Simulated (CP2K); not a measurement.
**AM1 run of SF4 (sulfur tetrafluoride)**

What is the vertical ionisation energy of SF4 (sulfur tetrafluoride) at AM1? 

Program for the calculation: CP2K 2026.2.

**What was measured.**

NIST CCCBDB quotes, for the gas: dipole moment 0.63 D.

The runs below are set against these values where they give the same quantity.

## Step 1: The structure to begin with

The species is SF4 (5 atoms), meant as a singlet with charge 0. SMILES: `FS(F)(F)F`. The coordinates come from a PBE0-D4/def2-TZVP relaxation.

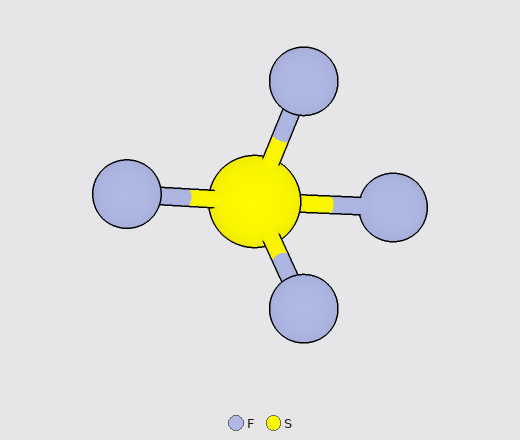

The structure, seen from a chosen angle (fluorine light blue, sulfur yellow).

## Step 2: The energy at AM1

The input, job.inp:

```
&GLOBAL
   PROJECT job
   RUN_TYPE ENERGY
   PRINT_LEVEL MEDIUM
&END GLOBAL
&FORCE_EVAL
   METHOD QUICKSTEP
   &DFT
      CHARGE 0
      MULTIPLICITY 1
      &QS
         METHOD AM1
         EPS_DEFAULT 1.0E-10
         &SE
            &COULOMB
               CUTOFF [angstrom] 50
               RC_RANGE [angstrom] 0
            &END COULOMB
            &EXCHANGE
               CUTOFF [angstrom] 50
               RC_RANGE [angstrom] 0
            &END EXCHANGE
         &END SE
      &END QS
      &POISSON
         PERIODIC NONE
         POISSON_SOLVER ANALYTIC
      &END POISSON
      &SCF
         SCF_GUESS ATOMIC
         EPS_SCF 1.0E-06
         MAX_SCF 40
         &OT ON
            MINIMIZER DIIS
            PRECONDITIONER FULL_ALL
         &END OT
         &OUTER_SCF
            EPS_SCF 1.0E-06
            MAX_SCF 5
         &END OUTER_SCF
      &END SCF
      &PRINT
         &MOMENTS
            PERIODIC F
            REFERENCE COM
            MAX_MOMENT 1
         &END MOMENTS
         &MO_CUBES
            NLUMO 1
            NHOMO -1
            WRITE_CUBE F
         &END MO_CUBES
         &HIRSHFELD OFF
         &END HIRSHFELD
      &END PRINT
   &END DFT
   &SUBSYS
      &CELL
         ABC [angstrom] 11 9.6 10
         PERIODIC NONE
      &END CELL
      &COORD
         F     -0.561200    -0.228000     1.172800
         S      0.064000    -0.357400    -0.243000
         F      1.536700    -0.462000     0.491400
         F     -1.440100    -0.077300    -0.858200
         F      0.400600     1.124600    -0.563100
      &END COORD
      &TOPOLOGY
         &CENTER_COORDINATES
         &END CENTER_COORDINATES
      &END TOPOLOGY
   &END SUBSYS
&END FORCE_EVAL
```

Command:

```sh
$ OMP_NUM_THREADS=1 cp2k.psmp -i job.inp > job.out 2>&1
```

The log of the run:

```text
CP2K| version string:                                       CP2K version 2026.2
[...]
 GLOBAL| Method name                                                        CP2K
[...]
 GLOBAL| Run type                                                         ENERGY
[...]
                             - Atoms:                                          5
[...]
                             - Spherical basis functions:                     20
[...]
 Number of electrons:                                                         34
[...]
     1 OT DIIS     0.15E+00    0.0     0.26112575       -75.3951954644 -7.54E+01
[...]
     4 OT DIIS     0.15E+00    0.0     0.00000077       -78.5186953710 -7.91E-10
  *** SCF run converged in     4 steps ***
  Core-core repulsion energy [eV]:                           2966.58881413171412
  Core Hamiltonian energy [eV]:                             -3645.24855529283013
  Two-electron integral energy [eV]:                        -2915.88523699155121
  Electronic energy [eV]:                                   -5103.19117378860574
  Total energy [eV]:                                        -2136.60235965689162
  Atomic reference energy [eV]:                              2127.05049275008832
  Heat of formation [kcal/mol]:                              -220.27130114032460
[...]
 SE_DIPOLE| Moment [Debye]         -0.38358587       2.14115023       1.45555139
 SE_DIPOLE| Derivative [a.u.]       0.00000000       0.00000000       0.00000000
 *** WARNING in qs_scf_post_se.F:140 :: Printing of MO cube files not ***
 *** implemented for Semi-Empirical method.                           ***
 ENERGY| Total FORCE_EVAL ( QS ) energy [hartree]            -78.518695371022076
[...]
```

Wall time 0.54 s (1 thread of Arm Neoverse V1, shared host).

## Step 3: The doublet cation, same level

The input, molecule.inp:

```
&GLOBAL
  PROJECT_NAME molecule
  RUN_TYPE ENERGY
  PRINT_LEVEL MEDIUM
&END

&FORCE_EVAL
  METHOD QS
  &DFT
    CHARGE 1
    MULTIPLICITY 2
    LSD T
    &QS
      METHOD AM1
      EPS_DEFAULT 1.0E-10
      &SE
        &COULOMB
          CUTOFF [angstrom] 50
          RC_RANGE [angstrom] 0
        &END
        &EXCHANGE
          CUTOFF [angstrom] 50
          RC_RANGE [angstrom] 0
        &END
      &END
    &END
    &POISSON
      PERIODIC NONE
      POISSON_SOLVER ANALYTIC
    &END
    &SCF
      SCF_GUESS ATOMIC
      EPS_SCF 1.0E-06
      MAX_SCF 40
      &OT
        MINIMIZER DIIS
        PRECONDITIONER FULL_ALL
      &END
      &OUTER_SCF
        EPS_SCF 1.0E-06
        MAX_SCF 5
      &END
    &END
    &PRINT
      &MOMENTS
        PERIODIC F
        REFERENCE COM
        MAX_MOMENT 1
      &END
      &MO_CUBES
        NLUMO 1
        NHOMO -1
        WRITE_CUBE F
      &END
      &HIRSHFELD OFF
      &END
    &END
  &END
  &SUBSYS
    &CELL
      ABC 11 9.6 10
      PERIODIC NONE
    &END
    &COORD
      F     -0.561200    -0.228000     1.172800
      S      0.064000    -0.357400    -0.243000
      F      1.536700    -0.462000     0.491400
      F     -1.440100    -0.077300    -0.858200
      F      0.400600     1.124600    -0.563100
    &END
    &TOPOLOGY
      &CENTER_COORDINATES
      &END
    &END
  &END
&END
```

Command:

```sh
$ OMP_NUM_THREADS=1 cp2k.psmp -i molecule.inp -o molecule.out
```

The log of the run:

```text
CP2K| version string:                                       CP2K version 2026.2
[...]
 GLOBAL| Method name                                                        CP2K
[...]
 GLOBAL| Run type                                                         ENERGY
[...]
                             - Atoms:                                          5
[...]
                             - Spherical basis functions:                     20
[...]
 Number of electrons:                                                         17
[...]
     1 OT DIIS     0.15E+00    0.0     0.15425644       -74.4560420892 -7.45E+01
[...]
     8 OT DIIS     0.15E+00    0.0     0.00000073       -78.1281767624 -1.52E-09
  *** SCF run converged in     8 steps ***
  Core-core repulsion energy [eV]:                           2966.58881413171412
  Core Hamiltonian energy [eV]:                             -3561.99457059353699
  Two-electron integral energy [eV]:                        -3061.14010286405664
  Electronic energy [eV]:                                   -5092.56462202556577
  Total energy [eV]:                                        -2125.97580789385074
  Atomic reference energy [eV]:                              2127.05049275008832
  Heat of formation [kcal/mol]:                                24.78282349501965
[...]
 SE_DIPOLE| Moment [Debye]         -0.66700108       3.72444872       2.53215950
 SE_DIPOLE| Derivative [a.u.]       0.00000000       0.00000000       0.00000000
 *** WARNING in qs_scf_post_se.F:140 :: Printing of MO cube files not ***
 *** implemented for Semi-Empirical method.                           ***
 ENERGY| Total FORCE_EVAL ( QS ) energy [hartree]            -78.128176762374380
[...]
```

Wall time 0.93 s (1 thread of Arm Neoverse V1, shared host).

## Step 4: Summary of results

At AM1:

| quantity | value |
| --- | --- |
| singlet SF4: total energy | -78.51870 Eh |
| singlet SF4: dipole moment | 2.62 D |
| singlet SF4: heat of formation | -220.3 kcal/mol |
| doublet cation: total energy | -78.12818 Eh |
| doublet cation: heat of formation | 24.8 kcal/mol |
| vertical ionisation energy (to the doublet cation) | 10.627 eV |

In words: The vertical ionisation energy comes to 10.63 eV (245 kcal/mol). The measured dipole moment is 0.63 D (NIST CCCBDB); the computed value is 1.99 D (315 %) too high.
